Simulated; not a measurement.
## Run report: C₂H₆OS, molecular dynamics (part 1 of 2)

C₂H₆OS, computed with RKS revPBE-d3bjatm/def2-SVP.

The geometry comes from this level: PBE0-D4/def2-TZVP. Figures and captions count atoms from 1; the log counts them from 0 in places.

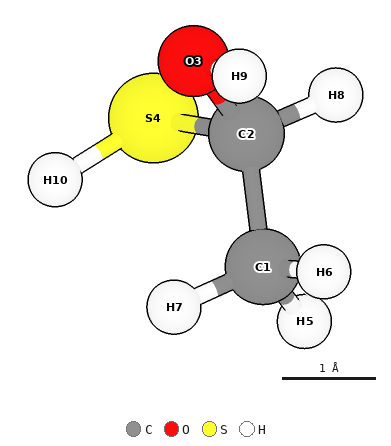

*The input geometry (ball-and-stick view, seen at a tilt; atoms are numbered from 1 in the order of the input).*

Bond lengths as drawn: C–C 1.51 Å, C–H 1.09 to 1.10 Å, C–O 1.41 Å, C–S 1.80 Å, H–O 0.96 Å and H–S 1.34 Å.

## The input
```yaml
crystal:
  periodic: [false, false, false]
  atoms:
    - {symbol: C, position_ang: [-0.819980, 0.539128, -0.149375]}
    - {symbol: C, position_ang: [0.176269, -0.586198, 0.033895]}
    - {symbol: O, position_ang: [0.866868, -0.480656, 1.258536]}
    - {symbol: S, position_ang: [1.384908, -0.681308, -1.303240]}
    - {symbol: H, position_ang: [-1.348823, 0.441310, -1.097707]}
    - {symbol: H, position_ang: [-1.560422, 0.526807, 0.658119]}
    - {symbol: H, position_ang: [-0.307869, 1.503740, -0.129020]}
    - {symbol: H, position_ang: [-0.340199, -1.554152, -0.034986]}
    - {symbol: H, position_ang: [0.215926, -0.346004, 1.955023]}
    - {symbol: H, position_ang: [1.816521, 0.586134, -1.188244]}
basis:
  gaussian: {orbitals: def2-SVP}
hamiltonian: {xc: {name: revPBE}, dispersion: d3bjatm}
md: {timestep: 1 fs, n_steps: 20, ensemble: nve, temperature: 500, initial_velocities: maxwell_boltzmann, seed: 561}
```

Hardware: 2 threads of Intel Xeon, 11 GiB of memory available, shared host.

Command:
```bash
dft run in.yaml --threads 2 --pin off --events-out ev --progress --plain --max-ram 4352MiB
```

## Log
```
Functional definition: revPBE
  name "revPBE"
  cite "Zhang & Yang, Phys. Rev. Lett. 80, 890 (1998) doi:10.1103/PhysRevLett.80.890"
  cite "Perdew, Burke & Ernzerhof, Phys. Rev. Lett. 77, 3865 (1996) doi:10.1103/PhysRevLett.77.3865"
  parameter kappa = 1.245
  parameter beta = 0.06672455060314922
  exchange = pbe_x(kappa = kappa, mu = beta*pi^2/3)
  correlation = pbe_c(beta = beta)
1012 factors; their error is unknown
mean field evaluation 1: about -15036.3508 eV, gradient 5.9e1 eV
mean field evaluation 2: about -15021.2414 eV, gradient 9.9e1 eV
mean field evaluation 4: about -15044.1073 eV, gradient 6.3e0 eV
mean field evaluation 8: about -15044.1909 eV, gradient 1.6e-1 eV
mean field evaluation 16: about -15044.1393 eV, gradient 1.9e-4 eV
mean field -15044.13932016 eV, -552.8619227319 hartree, gradient 2.4e-5 eV, S^2 0.000000; 0 other end points of the search recorded, 0 dependent functions left out
the calculation of the forces begins
reference -15044.13935434 eV, -552.8619239882 hartree; 21, 21 occupied and 69, 69 virtual orbitals, 1012 factors
md step     0: t =     0.00 fs  T =   500.0 K  F+E_penalty+E_count = -15044.65149825 eV  E_kin = 0.517040 eV  conserved = -15044.13445825 eV  (27 SCF iters)
these checks for a lower state are left out or cut short: starts, cluster_reference, orbital_swaps, neighbouring_geometries, increment
1012 factors; their error is unknown
mean field -15044.05305895 eV, -552.8587526911 hartree, gradient 1.4e-5 eV, S^2 0.000000; 0 other end points of the search recorded, 0 dependent functions left out
[... from here on the field's lines of each further geometry are left out, up to the last ...]
md step     1: t =     1.00 fs  T =   423.0 K  F+E_penalty+E_count = -15044.56470820 eV  E_kin = 0.437370 eV  conserved = -15044.12733787 eV  (30 SCF iters, 3 dispersion substeps)
md step     2: t =     2.00 fs  T =   319.8 K  F+E_penalty+E_count = -15044.44560214 eV  E_kin = 0.330738 eV  conserved = -15044.11486393 eV  (30 SCF iters, 3 dispersion substeps)
md step     3: t =     3.00 fs  T =   330.7 K  F+E_penalty+E_count = -15044.46272892 eV  E_kin = 0.341925 eV  conserved = -15044.12080429 eV  (30 SCF iters, 3 dispersion substeps)
md step     4: t =     4.00 fs  T =   396.8 K  F+E_penalty+E_count = -15044.54112381 eV  E_kin = 0.410306 eV  conserved = -15044.13081812 eV  (30 SCF iters, 3 dispersion substeps)
md step     5: t =     5.00 fs  T =   386.9 K  F+E_penalty+E_count = -15044.53021483 eV  E_kin = 0.400058 eV  conserved = -15044.13015703 eV  (31 SCF iters, 3 dispersion substeps)
md step     6: t =     6.00 fs  T =   291.0 K  F+E_penalty+E_count = -15044.42447199 eV  E_kin = 0.300949 eV  conserved = -15044.12352275 eV  (31 SCF iters, 3 dispersion substeps)
md step     7: t =     7.00 fs  T =   197.1 K  F+E_penalty+E_count = -15044.32100097 eV  E_kin = 0.203820 eV  conserved = -15044.11718136 eV  (31 SCF iters, 3 dispersion substeps)
md step     8: t =     8.00 fs  T =   189.6 K  F+E_penalty+E_count = -15044.31371238 eV  E_kin = 0.196043 eV  conserved = -15044.11766892 eV  (31 SCF iters, 3 dispersion substeps)
md step     9: t =     9.00 fs  T =   265.6 K  F+E_penalty+E_count = -15044.39772543 eV  E_kin = 0.274616 eV  conserved = -15044.12310974 eV  (30 SCF iters, 3 dispersion substeps)
md step    10: t =    10.00 fs  T =   350.9 K  F+E_penalty+E_count = -15044.49124839 eV  E_kin = 0.362882 eV  conserved = -15044.12836687 eV  (31 SCF iters, 3 dispersion substeps)
md step    11: t =    11.00 fs  T =   370.5 K  F+E_penalty+E_count = -15044.51379047 eV  E_kin = 0.383079 eV  conserved = -15044.13071182 eV  (30 SCF iters, 3 dispersion substeps)
md step    12: t =    12.00 fs  T =   308.2 K  F+E_penalty+E_count = -15044.44294423 eV  E_kin = 0.318695 eV  conserved = -15044.12424925 eV  (30 SCF iters, 3 dispersion substeps)
md step    13: t =    13.00 fs  T =   257.5 K  F+E_penalty+E_count = -15044.38203885 eV  E_kin = 0.266266 eV  conserved = -15044.11577280 eV  (30 SCF iters, 3 dispersion substeps)
md step    14: t =    14.00 fs  T =   307.1 K  F+E_penalty+E_count = -15044.44114981 eV  E_kin = 0.317610 eV  conserved = -15044.12353991 eV  (31 SCF iters, 3 dispersion substeps)
md step    15: t =    15.00 fs  T =   372.7 K  F+E_penalty+E_count = -15044.51747745 eV  E_kin = 0.385411 eV  conserved = -15044.13206652 eV  (30 SCF iters, 3 dispersion substeps)
md step    16: t =    16.00 fs  T =   348.9 K  F+E_penalty+E_count = -15044.48827175 eV  E_kin = 0.360824 eV  conserved = -15044.12744736 eV  (31 SCF iters, 3 dispersion substeps)
md step    17: t =    17.00 fs  T =   270.4 K  F+E_penalty+E_count = -15044.40193642 eV  E_kin = 0.279592 eV  conserved = -15044.12234414 eV  (30 SCF iters, 3 dispersion substeps)
md step    18: t =    18.00 fs  T =   203.9 K  F+E_penalty+E_count = -15044.33175520 eV  E_kin = 0.210830 eV  conserved = -15044.12092556 eV  (31 SCF iters, 3 dispersion substeps)
md step    19: t =    19.00 fs  T =   177.8 K  F+E_penalty+E_count = -15044.30365288 eV  E_kin = 0.183883 eV  conserved = -15044.11977021 eV  (30 SCF iters, 3 dispersion substeps)
the calculation of the forces begins
reference -15043.84118484 eV, -552.8509664610 hartree; 21, 21 occupied and 69, 69 virtual orbitals, 1012 factors
1012 factors; their error is unknown
mean field evaluation 192: about -15043.8411 eV, gradient 4.7e-2 eV
mean field -15043.84114969 eV, -552.8509651694 hartree, gradient 2.2e-5 eV, S^2 0.000000; 1 other end points of the search recorded, 0 dependent functions left out
the calculation of the forces begins
reference -15043.84118484 eV, -552.8509664610 hartree; 21, 21 occupied and 69, 69 virtual orbitals, 1012 factors
md step    20: t =    20.00 fs  T =   205.1 K  F+E_penalty+E_count = -15044.33270553 eV  E_kin = 0.212089 eV  conserved = -15044.12061673 eV  (29 SCF iters, 3 dispersion substeps)
```

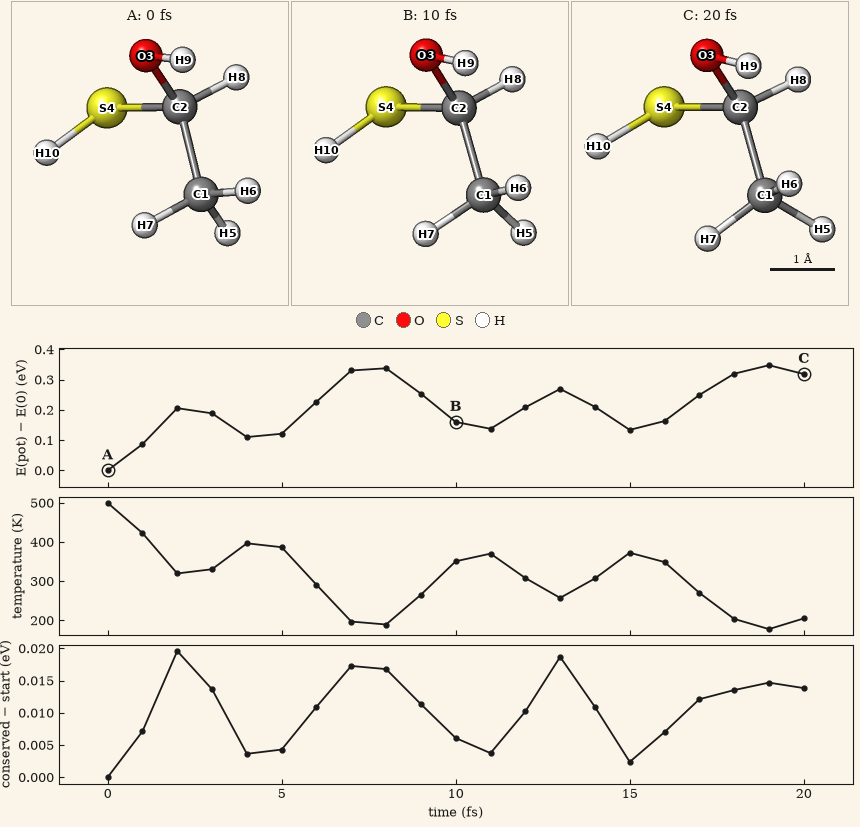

*Frames of the molecular dynamics (ball-and-stick, seen at a tilt) above the curves, on which the letters mark them.*

The trajectory kept here has 21 frames over 20 fs. The temperature starts at 500 K, ranges from 178 to 500 K and averages 288 K over the second half. The potential energy ends 0.319 eV above its first value. The conserved quantity stays within 0.02 eV. After an unweighted best fit of the last frame on the first, the root-mean-square displacement is 0.25 Å, and H5 has moved furthest (0.50 Å).

```
Total energy: -15044.33274068 eV, -552.8690308048 hartree
Atom 0 at    -0.886733     0.567211    -0.101437 Å, force    -0.879265     0.515426    -0.772328 eV/Å
Atom 1 at     0.156867    -0.573044     0.040864 Å, force     0.286011     0.707810    -0.732206 eV/Å
Atom 2 at     0.835149    -0.486886     1.272653 Å, force    -1.051348     0.406919     1.043022 eV/Å
Atom 3 at     1.444195    -0.699078    -1.341325 Å, force    -0.549094     0.290403     0.455414 eV/Å
Atom 4 at    -1.846439     0.306476    -0.758660 Å, force     2.021885     0.501074     0.794511 eV/Å
Atom 5 at    -1.299142     0.725830     0.920626 Å, force    -0.156432     0.004496     0.010598 eV/Å
Atom 6 at    -0.410746     1.574307    -0.374422 Å, force    -0.548148    -1.037732    -0.027060 eV/Å
Atom 7 at    -0.397008    -1.513362    -0.024490 Å, force    -0.157446    -0.812580    -0.333279 eV/Å
Atom 8 at     0.069549    -0.315863     1.910301 Å, force     1.335128    -0.232033    -0.544583 eV/Å
Atom 9 at     2.003309     0.553140    -1.177181 Å, force    -0.301291    -0.343783     0.105911 eV/Å
Dipole moment:    -0.444100     0.234996     0.209464 e Å
```

## Trajectory as extended XYZ (Å, eV, eV/Å), 20 of the 21 frames kept, from step=0 to step=20
```
10
Properties=species:S:1:pos:R:3:forces:R:3 step=0 time_fs=0.0 energy=-15044.65150 temperature=500.0
C    -0.8200    0.5391   -0.1494   -0.0194  -0.0861  -0.0476
C     0.1763   -0.5862    0.0339    0.0350   0.1645   0.3228
O     0.8669   -0.4807    1.2585    0.8285  -0.0197   0.0216
S     1.3849   -0.6813   -1.3032    0.2473  -0.5684  -0.6022
H    -1.3488    0.4413   -1.0977   -0.3026  -0.0182  -0.4893
H    -1.5604    0.5268    0.6581   -0.3817   0.0115   0.3940
H    -0.3079    1.5037   -0.1290    0.2533   0.4965   0.0232
H    -0.3402   -1.5542   -0.0350   -0.3210  -0.5438  -0.1386
H     0.2159   -0.3460    1.9550   -0.5039   0.0875   0.4374
H     1.8165    0.5861   -1.1882    0.1645   0.4764   0.0787
10
Properties=species:S:1:pos:R:3:forces:R:3 step=1 time_fs=1.0 energy=-15044.56471 temperature=423.0
C    -0.8258    0.5426   -0.1454    0.5217  -0.6943   1.6135
C     0.1789   -0.5841    0.0238   -0.3048  -0.2492   0.7373
O     0.8655   -0.4802    1.2615    0.0757   0.0829   0.6095
S     1.3869   -0.6834   -1.3041    0.3421  -0.2678  -0.5868
H    -1.3377    0.4421   -1.0470   -1.3763  -0.2762  -2.1591
H    -1.5522    0.5406    0.6854   -0.1813   0.0056   0.1695
H    -0.3249    1.4882   -0.1640    0.6807   1.2106   0.1288
H    -0.3327   -1.5741   -0.0556   -0.1332  -0.0201  -0.0451
H     0.2016   -0.3393    1.9786    0.2271  -0.0842  -0.4901
H     1.8159    0.5919   -1.1792    0.1482   0.2927   0.0225
10
Properties=species:S:1:pos:R:3:forces:R:3 step=2 time_fs=2.0 energy=-15044.44560 temperature=319.8
C    -0.8313    0.5455   -0.1401    0.8839  -0.9018   2.6276
C     0.1814   -0.5821    0.0142   -0.5937  -0.6373   1.0935
O     0.8642   -0.4797    1.2648   -0.4359   0.1370   0.9306
S     1.3891   -0.6855   -1.3052    0.4513   0.0925  -0.5552
H    -1.3397    0.4402   -1.0170   -2.0503  -0.4651  -3.0694
H    -1.5456    0.5545    0.7143    0.0473   0.0039  -0.1129
H    -0.3355    1.4843   -0.1978    0.8495   1.4663   0.1919
H    -0.3265   -1.5942   -0.0766    0.0316   0.4679   0.0576
H     0.1895   -0.3334    1.9975    0.7083  -0.2054  -1.1234
H     1.8167    0.6005   -1.1700    0.1080   0.0418  -0.0403
10
Properties=species:S:1:pos:R:3:forces:R:3 step=3 time_fs=3.0 energy=-15044.46273 temperature=330.7
C    -0.8360    0.5477   -0.1327    0.6851  -0.6814   1.9909
C     0.1833   -0.5807    0.0055   -0.7704  -0.8961   1.3830
O     0.8627   -0.4791    1.2686   -0.6023   0.1157   0.8664
S     1.3913   -0.6876   -1.3064    0.5496   0.4423  -0.5157
H    -1.3614    0.4339   -1.0164   -1.7645  -0.4306  -2.3644
H    -1.5387    0.5685    0.7422    0.2184   0.0007  -0.3479
H    -0.3379    1.4944   -0.2298    0.6654   1.0998   0.2590
H    -0.3200   -1.6099   -0.0971    0.1251   0.8060   0.1593
H     0.1842   -0.3295    2.0057    0.8306  -0.2469  -1.3293
H     1.8185    0.6095   -1.1612    0.0630  -0.2096  -0.1012
10
Properties=species:S:1:pos:R:3:forces:R:3 step=4 time_fs=4.0 energy=-15044.54112 temperature=396.8
C    -0.8402    0.5494   -0.1237    0.1552  -0.2162   0.2676
C     0.1846   -0.5800   -0.0020   -0.8274  -0.9786   1.6014
O     0.8608   -0.4784    1.2730   -0.4135   0.0151   0.4101
S     1.3937   -0.6896   -1.3078    0.6185   0.7268  -0.4760
H    -1.4000    0.4235   -1.0384   -0.8257  -0.2178  -0.6930
H    -1.5296    0.5824    0.7667    0.2943  -0.0061  -0.4794
H    -0.3340    1.5150   -0.2593    0.2534   0.3374   0.3643
H    -0.3122   -1.6178   -0.1160    0.1336   0.9487   0.2519
H     0.1868   -0.3279    2.0011    0.5826  -0.2019  -1.0947
H     1.8210    0.6165   -1.1533    0.0289  -0.4074  -0.1522
```

The run behind this (10 atoms in its input) took 16 s (wall time) on 2 threads of Intel Xeon 6975P-C. The machine was shared, and the program was a development build.
